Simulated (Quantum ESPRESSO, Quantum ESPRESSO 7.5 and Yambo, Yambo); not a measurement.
**AgBr (Bromargyrite): G0W0 with Yambo, start to end**

How does a plane-wave GW calculation on AgBr (Bromargyrite) run from the first input to the gap?

Calculated with Quantum ESPRESSO 7.5 and Yambo 5.3.0; PBE and many-body steps on it, plane waves.

### Step 1. Starting point

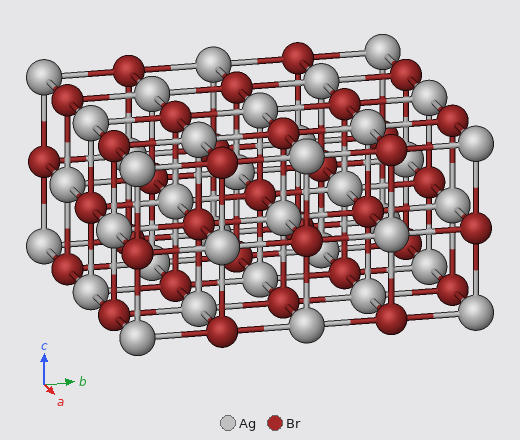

The cell as given, slightly off an axis (silver light grey, bromine red). 2×2×1 cells are drawn. This picture shows the conventional cell, with its axes. Some periodic images of atoms are drawn too.

The cell and positions come from the Crystallography Open Database and are kept as given unless a step says otherwise.

### Step 2. Ground state

This step: Quantum ESPRESSO 7.5; DFT, PBE, plane waves, norm-conserving pseudopotentials.

The ground-state density comes first.

Input file pw.in:

```
&control
  calculation = 'scf'
  prefix = 'x'
  outdir = 'o'
  pseudo_dir = 'pseudo'
/
&system
  ibrav = 0
  nat = 2
  ntyp = 2
  ecutwfc = 76.0
  nbnd = 23
  force_symmorphic = .true.
/
&electrons
  conv_thr = 1e-10
  electron_maxstep = 80
  mixing_beta = 0.5
/
ATOMIC_SPECIES
  Ag 107.87 Ag.upf
  Br 79.904 Br.upf
CELL_PARAMETERS angstrom
  0.0000000000 2.8872500000 2.8872500000
  2.8872500000 -0.0000000000 2.8872500000
  2.8872500000 2.8872500000 0.0000000000
ATOMIC_POSITIONS crystal
  Ag 0.0000000000 0.0000000000 0.0000000000
  Br 0.5000000000 0.5000000000 0.5000000000
K_POINTS automatic
  6 6 6 0 0 0
```

Started as:

```console
OMP_NUM_THREADS=1 mpirun -n 4 pw.x -nk 4 -in pw.in > pw.out
```

The program printed:

```text
Program PWSCF v.7.5 starts

     This program is part of the open-source Quantum ESPRESSO suite
     for quantum simulation of materials; please cite
         "P. Giannozzi et al., J. Phys.:Condens. Matter 21 395502 (2009);
         "P. Giannozzi et al., J. Phys.:Condens. Matter 29 465901 (2017);
         "P. Giannozzi et al., J. Chem. Phys. 152 154105 (2020);
     in publications or presentations arising from this work. More details at
     Message from routine setup:
     using ibrav=0 with symmetry is DISCOURAGED, use correct ibrav instead

     G-vector sticks info

     bravais-lattice index     =            0
     lattice parameter (alat)  =       7.7161  a.u.
     unit-cell volume          =     324.8477 (a.u.)^3
     number of atoms/cell      =            2
     number of atomic types    =            2
     number of electrons       =        36.00
     number of Kohn-Sham states=           23
     kinetic-energy cutoff     =      76.0000  Ry
     charge density cutoff     =     304.0000  Ry
     scf convergence threshold =      1.0E-10
     mixing beta               =       0.5000
     number of iterations used =            8  plain     mixing
     Exchange-correlation= PBE
                           (   1   4   3   4   0   0   0)

     celldm(1)=   7.716107  celldm(2)=   0.000000  celldm(3)=   0.000000
     celldm(4)=   0.000000  celldm(5)=   0.000000  celldm(6)=   0.000000

     crystal axes: (cart. coord. in units of alat)
               a(1) = (   0.000000   0.707107   0.707107 )
               a(2) = (   0.707107  -0.000000   0.707107 )
               a(3) = (   0.707107   0.707107   0.000000 )

     reciprocal axes: (cart. coord. in units 2 pi/alat)
               b(1) = ( -0.707107  0.707107  0.707107 )
               b(2) = (  0.707107 -0.707107  0.707107 )
               b(3) = (  0.707107  0.707107 -0.707107 )
     Pseudo is Norm-conserving + core correction, Zval = 19.0
     Generated using ONCVPSP code by D. R. Hamann
     Using radial grid of 1538 points,  6 beta functions with:
     Pseudo is Norm-conserving + core correction, Zval = 17.0
     Generated using ONCVPSP code by D. R. Hamann
     Using radial grid of 1098 points,  6 beta functions with:
     Ag               19.00   107.87000     Ag( 1.00)
     Br               17.00    79.90400     Br( 1.00)

     48 Sym. Ops., with inversion, found

   Cartesian axes

     site n.     atom                  positions (alat units)
         1        Ag     tau(   1) = (   0.0000000   0.0000000   0.0000000  )
         2        Br     tau(   2) = (   0.7071068   0.7071068   0.7071068  )

     number of k points=    16
                       cart. coord. in units 2pi/alat
        k(    1) = (   0.0000000   0.0000000   0.0000000), wk =   0.0092593
        k(    2) = (   0.1178511   0.1178511  -0.1178511), wk =   0.0740741
        k(    3) = (   0.2357023   0.2357023  -0.2357023), wk =   0.0740741
        k(    4) = (  -0.3535534  -0.3535534   0.3535534), wk =   0.0370370
        k(    5) = (   0.2357023   0.0000000  -0.0000000), wk =   0.0555556
        k(    6) = (   0.3535534   0.1178511  -0.1178511), wk =   0.2222222
        k(    7) = (  -0.2357023  -0.4714045   0.4714045), wk =   0.2222222
        k(    8) = (  -0.1178511  -0.3535534   0.3535534), wk =   0.2222222
        k(    9) = (   0.0000000  -0.2357023   0.2357023), wk =   0.1111111
        k(   10) = (   0.4714045   0.0000000  -0.0000000), wk =   0.0555556
     [... 4 further rows ...]
        k(   15) = (  -0.1178511  -0.3535534   0.5892557), wk =   0.2222222
        k(   16) = (  -0.7071068   0.2357023   0.0000000), wk =   0.1111111

     Dense  grid:    29123 G-vectors     FFT dimensions: (  45,  45,  45)

     Initial potential from superposition of free atoms

     starting charge      35.9995, renormalised to      36.0000
     Starting wfcs are   19 randomized atomic wfcs +    4 random wfcs

     per-process dynamical memory:    29.5 Mb

     Self-consistent Calculation

     iteration #  1     ecut=    76.00 Ry     beta= 0.50

     Threshold (ethr) on eigenvalues was too large:
     Diagonalizing with lowered threshold

     total energy              =    -580.82742874 Ry
     estimated scf accuracy    <       0.02654878 Ry

     iteration #  2     ecut=    76.00 Ry     beta= 0.50

     total energy              =    -580.83468106 Ry
     estimated scf accuracy    <       0.00494654 Ry

     iteration #  3     ecut=    76.00 Ry     beta= 0.50

     total energy              =    -580.83557517 Ry
     estimated scf accuracy    <       0.00030962 Ry

     iteration #  4     ecut=    76.00 Ry     beta= 0.50

     total energy              =    -580.83560811 Ry
     estimated scf accuracy    <       0.00002358 Ry

     iteration #  5     ecut=    76.00 Ry     beta= 0.50

     total energy              =    -580.83561060 Ry
     estimated scf accuracy    <       0.00000160 Ry

     iteration #  6     ecut=    76.00 Ry     beta= 0.50

     total energy              =    -580.83561080 Ry
     estimated scf accuracy    <       0.00000002 Ry

     iteration #  7     ecut=    76.00 Ry     beta= 0.50

     total energy              =    -580.83561081 Ry
     estimated scf accuracy    <          2.2E-09 Ry

     iteration #  8     ecut=    76.00 Ry     beta= 0.50

     total energy              =    -580.83561081 Ry
     estimated scf accuracy    <          3.8E-10 Ry

     iteration #  9     ecut=    76.00 Ry     beta= 0.50

     End of self-consistent calculation

          k = 0.0000 0.0000 0.0000 (  3695 PWs)   bands (ev):

   -80.6914 -51.2099 -51.2099 -51.2095 -51.2095 -51.2095 -44.2125 -44.2125
   -44.2125  -5.5764   6.6720   6.6720   6.6720   6.6726   6.6726   7.5251
     7.5251   7.5251  10.0695  19.3263  19.3263  19.3263  20.6112

          k = 0.1179 0.1179-0.1179 (  3632 PWs)   bands (ev):

   -80.6912 -51.2099 -51.2099 -51.2095 -51.2095 -51.2095 -44.2129 -44.2125
   -44.2125  -5.4768   6.0307   6.1077   6.1077   6.7427   6.7427   7.1277
     8.2043   8.2043  11.3616  17.4621  18.5440  18.5440  20.3500

          k = 0.2357 0.2357-0.2357 (  3633 PWs)   bands (ev):

   -80.6912 -51.2099 -51.2099 -51.2095 -51.2095 -51.2095 -44.2136 -44.2126
   -44.2126  -5.2644   4.7818   5.5376   5.5376   6.8890   6.8890   7.2082
     9.0342   9.0342  12.8929  16.0160  16.8812  16.8812  20.7101

          k =-0.3536-0.3536 0.3536 (  3648 PWs)   bands (ev):

     [... further k-points ...]

     highest occupied, lowest unoccupied level (ev):     9.3930   10.0695

!    total energy              =    -580.83561081 Ry
     estimated scf accuracy    <          9.5E-12 Ry

     The total energy is the sum of the following terms:
     one-electron contribution =    -317.34591710 Ry
     hartree contribution      =     165.01635383 Ry
     xc contribution           =     -90.89128098 Ry
     ewald contribution        =    -337.61476655 Ry

     convergence has been achieved in   9 iterations

     XML data file, charge density, pseudopotentials, collected wavefunctions

=------------------------------------------------------------------------------=
   JOB DONE.
=------------------------------------------------------------------------------=
```

Wall time 7.9 s (4 MPI ranks of Intel Xeon 6975P-C (Granite Rapids), shared host); peak memory 0.29 GiB.

Numbers from this step:

```yaml
total_energy: -7902.6711 eV
gap: 0.6765 eV
k_of_the_valence_top: 0, 0, -0.5
k_of_the_conduction_bottom: 0, 0, 0
least_direct_gap: 2.544 eV
```

The gap is indirect, with the least direct gap 1.87 eV higher.

### Step 3. Bands along the symmetry lines

The cheap functional maps the bands first; the places of the edges decide which points the dearer methods must see.

Input file pw.in:

```
&control
  calculation = 'bands'
  prefix = 'x'
  outdir = 'o'
  pseudo_dir = 'pseudo'
/
&system
  ibrav = 0
  nat = 2
  ntyp = 2
  ecutwfc = 76.0
  nbnd = 24
  force_symmorphic = .true.
/
&electrons
  conv_thr = 1e-9
  electron_maxstep = 80
  diago_full_acc = .true.
  diago_thr_init = 5e-6
/
ATOMIC_SPECIES
  Ag 107.87 Ag.upf
  Br 79.904 Br.upf
CELL_PARAMETERS angstrom
  0.0000000000 2.8872500000 2.8872500000
  2.8872500000 -0.0000000000 2.8872500000
  2.8872500000 2.8872500000 0.0000000000
ATOMIC_POSITIONS crystal
  Ag 0.0000000000 0.0000000000 0.0000000000
  Br 0.5000000000 0.5000000000 0.5000000000
K_POINTS crystal
  50
  0.00000000 0.00000000 0.00000000 1
  0.06250000 0.00000000 0.06250000 1
  0.12500000 0.00000000 0.12500000 1
  0.18750000 0.00000000 0.18750000 1
  0.25000000 0.00000000 0.25000000 1
  0.31250000 0.00000000 0.31250000 1
  0.37500000 0.00000000 0.37500000 1
  0.43750000 0.00000000 0.43750000 1
  0.50000000 0.00000000 0.50000000 1
  0.51562500 0.03125000 0.51562500 1
  0.53125000 0.06250000 0.53125000 1
  0.54687500 0.09375000 0.54687500 1
  0.56250000 0.12500000 0.56250000 1
  0.57812500 0.15625000 0.57812500 1
  0.59375000 0.18750000 0.59375000 1
  0.60937500 0.21875000 0.60937500 1
  0.62500000 0.25000000 0.62500000 1
  0.37500000 0.37500000 0.75000000 1
  0.32812500 0.32812500 0.65625000 1
  0.28125000 0.28125000 0.56250000 1
  0.23437500 0.23437500 0.46875000 1
  0.18750000 0.18750000 0.37500000 1
  0.14062500 0.14062500 0.28125000 1
  0.09375000 0.09375000 0.18750000 1
  0.04687500 0.04687500 0.09375000 1
  0.00000000 0.00000000 0.00000000 1
  0.06250000 0.06250000 0.06250000 1
  0.12500000 0.12500000 0.12500000 1
  0.18750000 0.18750000 0.18750000 1
  0.25000000 0.25000000 0.25000000 1
  0.31250000 0.31250000 0.31250000 1
  0.37500000 0.37500000 0.37500000 1
  0.43750000 0.43750000 0.43750000 1
  0.50000000 0.50000000 0.50000000 1
  0.50000000 0.46875000 0.53125000 1
  0.50000000 0.43750000 0.56250000 1
  0.50000000 0.40625000 0.59375000 1
  0.50000000 0.37500000 0.62500000 1
  0.50000000 0.34375000 0.65625000 1
  0.50000000 0.31250000 0.68750000 1
  0.50000000 0.28125000 0.71875000 1
  0.50000000 0.25000000 0.75000000 1
  0.50000000 0.21875000 0.71875000 1
  0.50000000 0.18750000 0.68750000 1
  0.50000000 0.15625000 0.65625000 1
  0.50000000 0.12500000 0.62500000 1
  0.50000000 0.09375000 0.59375000 1
  0.50000000 0.06250000 0.56250000 1
  0.50000000 0.03125000 0.53125000 1
  0.50000000 0.00000000 0.50000000 1
```

The program printed:

```text
[banner, memory and clock lines left out]
Program PWSCF v.7.5 starts

     Atomic positions and unit cell read from directory:
     o/x.save/

     Message from routine setup:
     using ibrav=0 with symmetry is DISCOURAGED, use correct ibrav instead

     G-vector sticks info

     bravais-lattice index     =            0
     lattice parameter (alat)  =       7.7161  a.u.
     unit-cell volume          =     324.8477 (a.u.)^3
     number of atoms/cell      =            2
     number of atomic types    =            2
     number of electrons       =        36.00
     number of Kohn-Sham states=           24
     kinetic-energy cutoff     =      76.0000  Ry
     charge density cutoff     =     304.0000  Ry
     Exchange-correlation= PBE
                           (   1   4   3   4   0   0   0)

     celldm(1)=   7.716107  celldm(2)=   0.000000  celldm(3)=   0.000000
     celldm(4)=   0.000000  celldm(5)=   0.000000  celldm(6)=   0.000000

     crystal axes: (cart. coord. in units of alat)
               a(1) = (   0.000000   0.707107   0.707107 )
               a(2) = (   0.707107  -0.000000   0.707107 )
               a(3) = (   0.707107   0.707107   0.000000 )

     reciprocal axes: (cart. coord. in units 2 pi/alat)
               b(1) = ( -0.707107  0.707107  0.707107 )
               b(2) = (  0.707107 -0.707107  0.707107 )
               b(3) = (  0.707107  0.707107 -0.707107 )
     Pseudo is Norm-conserving + core correction, Zval = 19.0
     Generated using ONCVPSP code by D. R. Hamann
     Using radial grid of 1538 points,  6 beta functions with:
     Pseudo is Norm-conserving + core correction, Zval = 17.0
     Generated using ONCVPSP code by D. R. Hamann
     Using radial grid of 1098 points,  6 beta functions with:
     Ag               19.00   107.87000     Ag( 1.00)
     Br               17.00    79.90400     Br( 1.00)

     48 Sym. Ops., with inversion, found

   Cartesian axes

     site n.     atom                  positions (alat units)
         1        Ag     tau(   1) = (   0.0000000   0.0000000   0.0000000  )
         2        Br     tau(   2) = (   0.7071068   0.7071068   0.7071068  )

     number of k points=    50
                       cart. coord. in units 2pi/alat
        k(    1) = (   0.0000000   0.0000000   0.0000000), wk =   0.0400000
        k(    2) = (   0.0000000   0.0883883   0.0000000), wk =   0.0400000
        k(    3) = (   0.0000000   0.1767767   0.0000000), wk =   0.0400000
[...]
[... 38 further rows ...]
        k(   49) = (   0.0441942   0.7071068   0.0000000), wk =   0.0400000
        k(   50) = (   0.0000000   0.7071068   0.0000000), wk =   0.0400000

     Dense  grid:    29123 G-vectors     FFT dimensions: (  45,  45,  45)

     The potential is recalculated from file :
     o/x.save/charge-density

     Starting wfcs are   19 randomized atomic wfcs +    5 random wfcs

     Band Structure Calculation

     End of band structure calculation

          k = 0.0000 0.0000 0.0000 (  3695 PWs)   bands (ev):

   -80.6914 -51.2099 -51.2099 -51.2095 -51.2095 -51.2095 -44.2126 -44.2126
   -44.2126  -5.5764   6.6719   6.6719   6.6719   6.6726   6.6726   7.5251
     7.5251   7.5251  10.0695  19.3263  19.3263  19.3263  20.6109  21.1270

          k = 0.0000 0.0884 0.0000 (  3655 PWs)   bands (ev):

[...]
k = 0.0000 0.1768 0.0000 (  3643 PWs)   bands (ev):

[...]
k =-0.0000 0.2652 0.0000 (  3635 PWs)   bands (ev):

[...]
k = 0.0000 0.4419-0.0000 (  3619 PWs)   bands (ev):

[...]
k =-0.0000 0.5303 0.0000 (  3623 PWs)   bands (ev):

[...]
k = 0.0000 0.6187-0.0000 (  3624 PWs)   bands (ev):

[...]
k = 0.4640 0.4640-0.0000 (  3627 PWs)   bands (ev):

[...]
k = 0.3315 0.3315-0.0000 (  3635 PWs)   bands (ev):

[...]
k = 0.3094 0.7071-0.0000 (  3656 PWs)   bands (ev):

[...]
k = 0.2210 0.7071-0.0000 (  3636 PWs)   bands (ev):

[...]
k = 0.1768 0.7071-0.0000 (  3634 PWs)   bands (ev):

[...]
k = 0.0442 0.7071 0.0000 (  3614 PWs)   bands (ev):

[...]
k = 0.0000 0.7071 0.0000 (  3612 PWs)   bands (ev):

[...]
-44.2131  -5.1219   5.2448   6.4122   6.6477   6.6477   6.8265   7.0645
     7.0645   7.1540  11.0344  16.4868  18.3896  20.3618  20.3618  24.3149

     XML data file, pseudopotentials, collected wavefunctions
```

Wall time 5.2 s (4 MPI ranks); peak memory 0.26 GiB; 17 s of CPU time.

This step gave:

| Quantity | Value |
| --- | --- |
| gap | 0.6765 eV |
| k of the valence top | 0.5, 0.5, 0.5 |
| k of the conduction bottom | 0, 0, 0 |
| least direct gap | 2.544 eV |

The gap is 0.676 eV, as in the run before at this level.

Electronic bands along the path, in eV, zero at the top of the highest filled band:

| point | band 15 | band 16 | band 17 | band 18 | band 19 | band 20 | band 21 | band 22 |
| --- | --- | --- | --- | --- | --- | --- | --- | --- |
| Γ | -2.72 | -1.87 | -1.87 | -1.87 | 0.68 | 9.93 | 9.93 | 9.93 |
| X | -2.57 | -2.33 | -2.33 | -2.24 | 1.64 | 7.09 | 9.00 | 10.97 |
| U | -2.38 | -2.16 | -1.97 | -1.17 | 2.98 | 6.84 | 8.21 | 9.15 |
| jump to K | -2.38 | -2.16 | -1.97 | -1.17 | 2.98 | 6.84 | 8.21 | 9.15 |
| Γ | -2.72 | -1.87 | -1.87 | -1.87 | 0.68 | 9.93 | 9.93 | 9.93 |
| L | -2.43 | -2.09 | 0.00 | 0.00 | 3.79 | 6.49 | 6.81 | 6.81 |
| W | -2.32 | -2.23 | -2.23 | -1.48 | 3.76 | 7.15 | 7.68 | 7.68 |
| X | -2.57 | -2.33 | -2.33 | -2.24 | 1.64 | 7.09 | 9.00 | 10.97 |

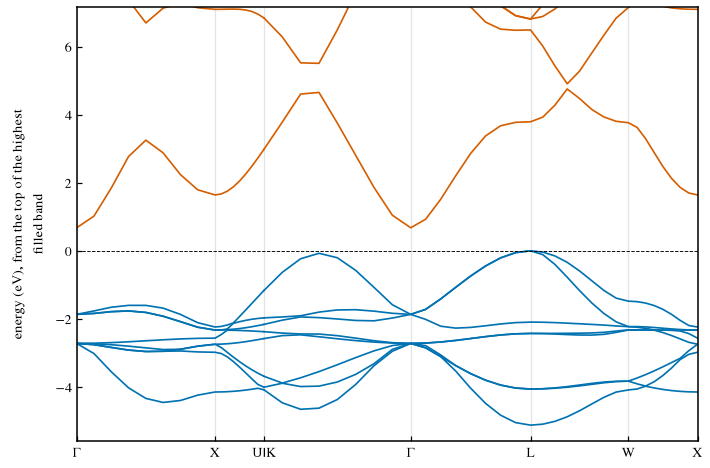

Electronic bands along the path; lines of filled and empty bands in two colours.

(Part 1 of 3 ends here.)

[Paths, hosts, dates, memory and timing lines, banners, echoed tables and standing remarks are left out of the program output.]

[Logs are printed without paths, hosts, clocks, repeated set-up lines and the standing remarks that a program may print on its own settings, such as how far it seeks lower states.]

[Runs of the session that timed out or met a known fault of the program may be left out.]

[Hosts, paths, dates, database ids (printed as entryN), source tags and the programs' standing remarks are cut or masked in the printed files.]
